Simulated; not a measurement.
# C₃H₃FOSe: single-point calculation

System: C₃H₃FOSe, SMILES OC1(F)C=C[Se]1.
Method: RKS PBE-D4/def2-TZVPP.

The geometry comes from this level: PBE0-D4/def2-TZVP. Figures and captions count atoms from 1; the log counts them from 0 in places.

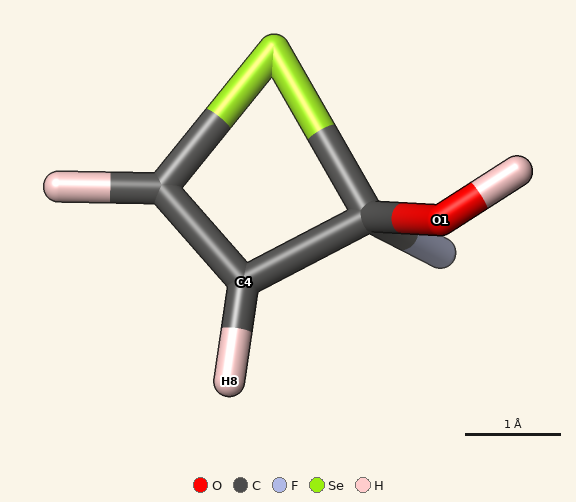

Fig. 1: The structure as given in the input (stick view, seen at a tilt; atoms are numbered from 1 in the order of the input). Bond lengths as drawn: C–C 1.33 to 1.50 Å, C–F 1.36 Å, C–H 1.08 Å, C–O 1.35 Å, C–Se 1.91 to 2.06 Å and H–O 0.96 Å.

**Summary**

- outcome: converged
- total energy: −73257.0509 eV
- mean-field energy: −73256.8148 eV
- dispersion energy: −0.2362 eV
- SCF solution under orbital rotations: stable
- HOMO: −5.09 eV
- LUMO: −1.96 eV
- largest force (length of the vector): 0.837 eV/Å
- dipole moment: 0.73 D
- hardware: 4 threads of AMD EPYC, 15 GiB of memory available, shared host
- wall time: 1.1 s (CPU time 3.5 s)
- peak memory: 0.35 GiB

**Input file**
```yaml
crystal:
  periodic: [false, false, false]
  atoms:
    - {symbol: O, position_ang: [1.442989, -1.007837, -0.227150]}
    - {symbol: C, position_ang: [0.480296, -0.104505, -0.506207]}
    - {symbol: F, position_ang: [0.405797, 0.095029, -1.851796]}
    - {symbol: C, position_ang: [-0.829619, -0.384635, 0.161811]}
    - {symbol: C, position_ang: [-1.008483, 0.694202, 0.914702]}
    - {symbol: Se, position_ang: [0.551338, 1.704310, 0.485339]}
    - {symbol: H, position_ang: [2.272004, -0.732469, -0.635146]}
    - {symbol: H, position_ang: [-1.428596, -1.278965, 0.040305]}
    - {symbol: H, position_ang: [-1.797325, 0.968568, 1.601042]}
basis:
  gaussian: {orbitals: def2-TZVPP}
hamiltonian: {xc: pbe, dispersion: d4}
output: {forces: true, orbitals: {seedname: orbitals}}
```

Run as:
```bash
dft run in.yaml --threads 4 --pin off --events-out ev --progress --plain --max-ram 10444MiB
```

**Log**
```
Functional definition: PBE
  name "PBE"
  cite "Perdew, Burke & Ernzerhof, Phys. Rev. Lett. 77, 3865 (1996) doi:10.1103/PhysRevLett.77.3865"
  parent pbe
  parameter kappa = 0.804
  parameter beta = 0.06672455060314922
  exchange = pbe_x(kappa = kappa, mu = beta*pi^2/3)
  correlation = pbe_c(beta = beta)
1411 factors; their error is unknown
mean field evaluation 1: about -73232.5035 eV, gradient 1.0e2 eV
mean field evaluation 2: about -73026.3119 eV, gradient 2.6e2 eV
mean field evaluation 4: about -73255.0738 eV, gradient 2.9e1 eV
mean field evaluation 8: about -73256.8644 eV, gradient 3.5e-1 eV
mean field evaluation 16: about -73256.8147 eV, gradient 4.5e-3 eV
mean field -73256.81472847 eV, -2692.1382860189 hartree, gradient 2.5e-5 eV, S^2 0.000000; 0 other end points of the search recorded, 0 dependent functions left out
the calculation of the forces begins
reference -73256.81476359 eV, -2692.1382873095 hartree; 36, 36 occupied and 209, 209 virtual orbitals, 1411 factors
Total energy: -73257.05093632 eV, -2692.1469664973 hartree
Atom 0 at     1.442989    -1.007837    -0.227150 Å, force     0.055778    -0.556535     0.384109 eV/Å
Atom 1 at     0.480296    -0.104505    -0.506207 Å, force    -0.188223    -0.158665     0.233855 eV/Å
Atom 2 at     0.405797     0.095029    -1.851796 Å, force    -0.069777     0.175089    -0.815518 eV/Å
Atom 3 at    -0.829619    -0.384635     0.161811 Å, force    -0.037980    -0.470878    -0.231768 eV/Å
Atom 4 at    -1.008483     0.694202     0.914702 Å, force    -0.120528     0.350726     0.282435 eV/Å
Atom 5 at     0.551338     1.704310     0.485339 Å, force     0.237713     0.649120     0.216040 eV/Å
Atom 6 at     2.272004    -0.732469    -0.635146 Å, force     0.407699     0.125366    -0.192124 eV/Å
Atom 7 at    -1.428596    -1.278965     0.040305 Å, force    -0.126958    -0.197562    -0.028397 eV/Å
Atom 8 at    -1.797325     0.968568     1.601042 Å, force    -0.157723     0.083341     0.151368 eV/Å
Dipole moment:     0.031687    -0.129359     0.072899 e Å
```

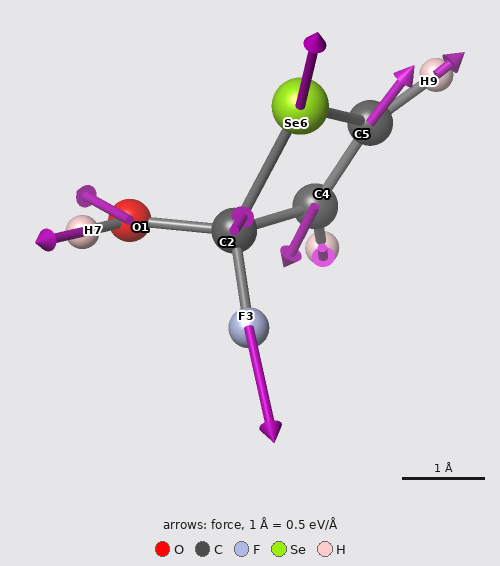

Fig. 2: Forces on the atoms as pink arrows (ball-and-stick view, seen at an oblique angle; atoms are numbered from 1 in the order of the input). The largest act on F3 (0.84 eV/Å); Se6 (0.72 eV/Å); O1 (0.68 eV/Å); C4 (0.53 eV/Å), among others. The geometry is not a stationary point of this energy.

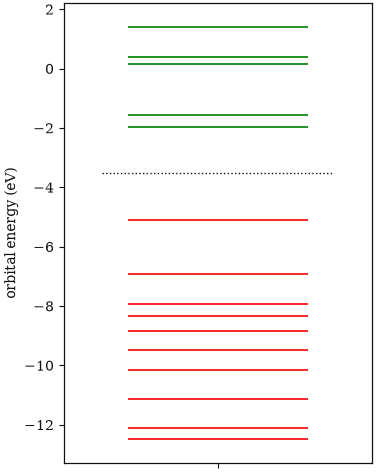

Fig. 3: Orbital energies near the frontier; the dotted line parts filled from empty levels, and levels within 0.02 eV of each other stand side by side. Highest filled −5.09 eV, lowest empty −1.96 eV, 3.13 eV apart.

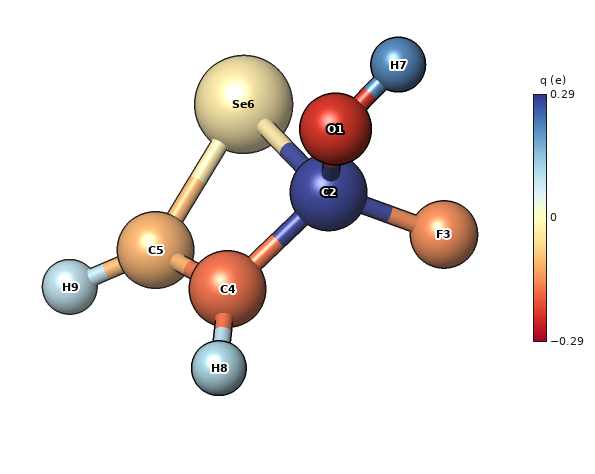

Fig. 4: Mulliken charges, as the colour of each atom (ball-and-stick view, seen at a tilt; atoms are numbered from 1 in the order of the input; Mulliken charges depend strongly on the basis). By element: O −0.22, C −0.17 to +0.28, F −0.15, Se −0.04 and H +0.10 to +0.21 e.
